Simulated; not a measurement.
# GaN: single-point calculation

System: GaN (F-43m, 2 atoms in the cell).
Method: DFT, LDA, plane waves, PAW, PAW set soft_1, no spin polarisation.

The structure derives from a Materials Project entry. Figures and captions count atoms from 1; the log counts them from 0 in places.

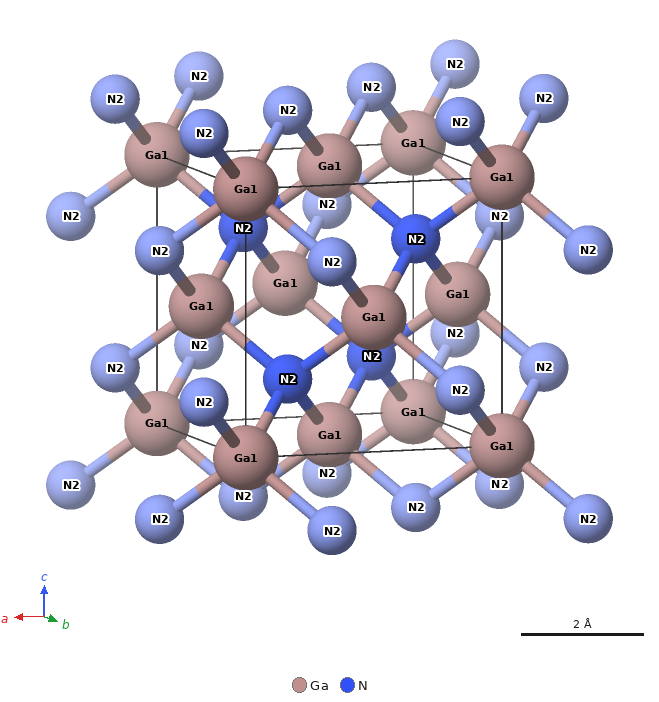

The structure as given in the input (ball-and-stick view of the cell 4 times as large as that of the calculation, set on its symmetry axes, seen at an oblique angle; neighbours outside the cell are drawn fainter; atoms are numbered from 1 in the order of the input). An atom can appear more than once, as a periodic image.

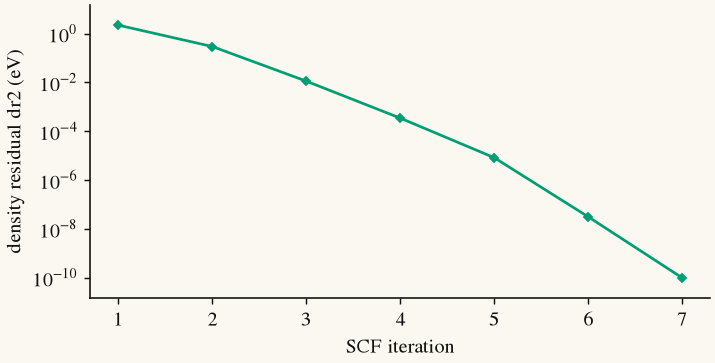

Convergence of the self-consistent field: density residual dr2 against the SCF iteration. The residual falls at every step.

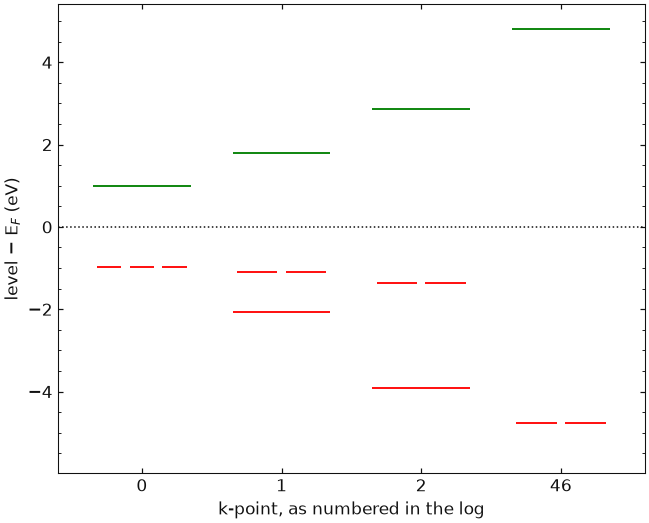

Kohn–Sham levels near the Fermi level (dotted) at the few k-points that the log prints; levels within 0.02 eV of each other stand side by side. Among these points the highest filled and lowest empty levels are 1.96 eV apart, which is the gap on the mesh.

These pictures come from the run below.

**Input file**
```yaml
crystal:
  lattice:
    - [0.0, 2.2275786494, 2.2275786494]
    - [2.2275786494, 0.0, 2.2275786494]
    - [2.2275786494, 2.2275786494, 0.0]
  atoms:
    - { symbol: Ga, position: [0.0, 0.0, 0.0] }
    - { symbol: "N", position: [0.75, 0.75, 0.75] }
basis:
  ecutwfc: 520.0
  ecutrho_ratio: 9
kpoints:
  mp_grid: { grid: [10, 10, 10] }
hamiltonian:
  xc: lda
  pseudopotentials: { kind: paw, paw: { folder: soft_1 } }
scf:
  occupations: { method: gaussian, width: 0.02 }
output:
  forces: true
  eigenvalues: true
  stress: true
```

Launch command:
```bash
dft run input.yaml --threads 2 --pin off --max-ram 4096MiB --backend cpu --events-out ev --progress --plain --runs-dir out
```

**Output**
```
Warning: [file] the record states the generating functional pbe (its physics header spells it `PBE`), which answers neither for hamiltonian.xc's functional nor for the lda family's — results may be inconsistent (PPs are generated against a specific XC)
Warning: [file] the record states the generating functional pbe (its physics header spells it `PBE`), which answers neither for hamiltonian.xc's functional nor for the lda family's — results may be inconsistent (PPs are generated against a specific XC)
Engine: dft, aarch64-unknown-linux-gnu
Pseudopotentials: kind: paw
Pseudopotential: Ga, paw, valence charge 13, recommended cutoff 420 eV (normal), [file]
Pseudopotential: N, paw, valence charge 5, recommended cutoff 420 eV (normal), [file]
Functional definition: SPW92
  exchange = slater_x
  correlation = pw_c
Crystal: 2 atoms, lattice volume = 22.107 Å³
Basis set: ecut = 520 eV, 609 PW (Γ)
Bands: 13, of which v1, the nominal top of the filled ones, is band 9 counted from 1 (8 counted from 0)
Symmetry: 24 space group operations
Space group: F-43m (ITA 216), of the structure as read, at distance tolerance 2.8e-5 Å
k-points: 47 of 1000 (time reversal used)
Non-local potential: Ga, projectors of the file, l = 0: 2, l = 1: 2, l = 2: 3, l = 3: 1
Non-local potential: N, projectors of the file, l = 0: 2, l = 1: 2, l = 2: 1
PAW form: soft (Blöchl's): semilocal exchange-correlation on the pseudo side does not see the compensation charge
PAW frozen core: Ga, regenerated for the run's functional, and the local potential with it (the file was generated under x = pbe(κ = 0.804, μ = 0.2195149727645171), c = pbe(β = 0.06672455060314922))
PAW frozen core: N, regenerated for the run's functional, and the local potential with it (the file was generated under x = pbe(κ = 0.804, μ = 0.2195149727645171), c = pbe(β = 0.06672455060314922))
PAW one-centre angular grid: Ga, 590 points (default); XC on 64 Gauss nodes
PAW one-centre angular grid: N, 110 points (default); XC on 64 Gauss nodes
Initial density: superposition of atomic densities (chi_scale 0.1, normalization cell, long waves kept (reshape's long-wave potential 0.00 eV rms))
Initial wavefunctions: pseudopotential atomic-orbital guess
Functional: x = slater, c = lda
SCF iter   1: F=—  HF=-4082.736287 eV  |F-HF|=—  |Δ(HF+E_count)|=         —  Δρ=1.07e-1  dr2=2.22e0  ethr=3.10e-3  ⟨swp⟩=4.8  Hψ=3167  notcnv=0
preconditioner: auto → none  [insulator: Δε(μ)=2.846 eV  Ē_g=19.318 eV  σ=0.020 eV  W_gap=1.00  n_scr=8 (ndim 8)  ℏωp=33.5 eV  f_vac=0.000  D(μ)=0.00/eV (n_scr^D=0)  ε∞_Penn≈4.0]
SCF iter   2: F=—  HF=-4082.172499 eV  |F-HF|=—  |Δ(HF+E_count)|=   5.64e-1  Δρ=4.03e-2  dr2=2.96e-1  ethr=3.10e-3  ⟨swp⟩=2.7  Hψ=1471  notcnv=0
SCF iter   3: F=—  HF=-4082.099104 eV  |F-HF|=—  |Δ(HF+E_count)|=   7.34e-2  Δρ=1.14e-2  dr2=1.13e-2  ethr=1.64e-3  ⟨swp⟩=2.7  Hψ=1097  notcnv=0
SCF iter   4: F=—  HF=-4082.092619 eV  |F-HF|=—  |Δ(HF+E_count)|=   6.49e-3  Δρ=1.82e-3  dr2=3.46e-4  ethr=6.25e-5  ⟨swp⟩=2.0  Hψ=1287  notcnv=0
SCF iter   5: F=—  HF=-4082.092324 eV  |F-HF|=—  |Δ(HF+E_count)|=   2.95e-4  Δρ=3.21e-4  dr2=8.28e-6  ethr=1.92e-6  ⟨swp⟩=2.0  Hψ=1216  notcnv=0
SCF iter   6: F=—  HF=-4082.092324 eV  |F-HF|=—  |Δ(HF+E_count)|=   1.88e-8  Δρ=1.69e-5  dr2=3.14e-8  ethr=5.56e-10  ⟨swp⟩=3.9  Hψ=3401  notcnv=0
SCF iter   7: F=-4082.092324 eV  HF=-4082.092324 eV  |F-HF|=1.11e-10  |Δ(HF+E_count)|=   5.47e-9  Δρ=9.17e-7  dr2=9.89e-11  ethr=1.74e-10  ⟨swp⟩=4.9  Hψ=2574  notcnv=0
SCF 1 converged in 7 iterations: F = -4082.092324 eV  dr2 = 9.89e-11
  greatest PAW one-centre occupation: 0.996 electrons in one spin orbital (limit 2), on the Ga atom at site 0 (counted from 0), in its partial waves of l = 2
SCF converged after 7 iterations
Free energy (F): -4082.092324 eV
Harris-Foulkes:  -4082.092324 eV  (|F-HF|=1.11e-10)
Internal energy: -4082.092324 eV  (E = F + TS)
E sigma→0 (E₀):  -4082.092324 eV
Fermi energy:    10.786494 eV
--- Per-component energies (eV) ---
  E_band       = -4.816752
  E_kinetic    = 241.634167
  E_local      = -1390.267485  (includes V_loc(G=0)·N_el)
  E_nonlocal   = -51.521595
  E_hartree    = 883.497147
  E_xc         = -121.812168
  E_vxc        = -131.394564  (∫ρ·V_xc dr)
  E_paw        = -2039.523237  (= ΣΔE_a)
  E_vpaw       = -440.261597  (= ΣTr[D̂ρ^β])
  E_aug_tail   = -0.000011  (compensation charges beyond the density's cutoff)
  E_ewald      = -1605.907668
  E_core_change = 1.808525  (= ΣΔE_core)
  E_smearing   = -0.000000  (= −TS)
  E_closure    = -0.000000  (closes the sum)
  Σ components = -4082.092324   (vs F -4082.092324, Δ=0.00e0)
--- Forces (eV/Å), atoms counted from 1 ---
  atom   1  Ga     0.00000000    -0.00000000     0.00000000
  atom   2  N      0.00000000    -0.00000000     0.00000000
  max |Σ_I F_I| component: 3.33e-16 eV/Å
--- Stress (GPa, compression-positive) ---
       -0.004636       0.000000      -0.000000
        0.000000      -0.004636       0.000000
       -0.000000       0.000000      -0.004636
  P = ⅓ Tr σ = -0.0046 GPa (-0.046 kbar)
--- Band table (eV; the first three rows and the last of 47) ---
  k-point 0: bands = ["-6.3057", "-3.8201", "-3.8201", "-3.8201", "-3.4700", "-3.4700", "9.8048", "9.8048", "9.8048", "11.7680", "20.1474", "20.1474", "20.1474"]
  k-point 1: bands = ["-6.1868", "-3.8052", "-3.8052", "-3.7815", "-3.4715", "-3.4715", "8.7244", "9.6917", "9.6917", "12.5809", "19.6438", "20.3182", "20.3182"]
  k-point 2: bands = ["-5.8880", "-3.7707", "-3.7707", "-3.6128", "-3.4704", "-3.4704", "6.8628", "9.4139", "9.4139", "13.6397", "18.8624", "20.5905", "20.5905"]
  k-point 46: bands = ["-5.1698", "-3.6733", "-3.6169", "-3.4729", "-3.4411", "-1.3036", "3.8369", "6.0206", "6.0261", "15.6017", "18.1661", "20.6838", "20.9634"]
```

**Summary**

| quantity | value |
| --- | --- |
| outcome | converged |
| space group (tolerance 0.01 Å) | F-43m (216) |
| electrons treated | 18 |
| free energy | −4082.0923 eV |
| Fermi energy | 10.786 eV |
| gap on the k-point mesh | 1.96 eV |
| pressure | 0.00 GPa |
| largest force (length of the vector) | under 0.001 eV/Å |
| hardware | 2 threads of Arm Neoverse N1, 98 GiB of memory available, shared host |
| wall time | 2.2 s (CPU time 3.9 s) |
| peak memory | 0.3 GiB |

**Remarks**

Settings chosen away from the usual ones: basis.ecutrho_ratio set to 9. Warnings of the run: the PAW datasets were made with another functional.
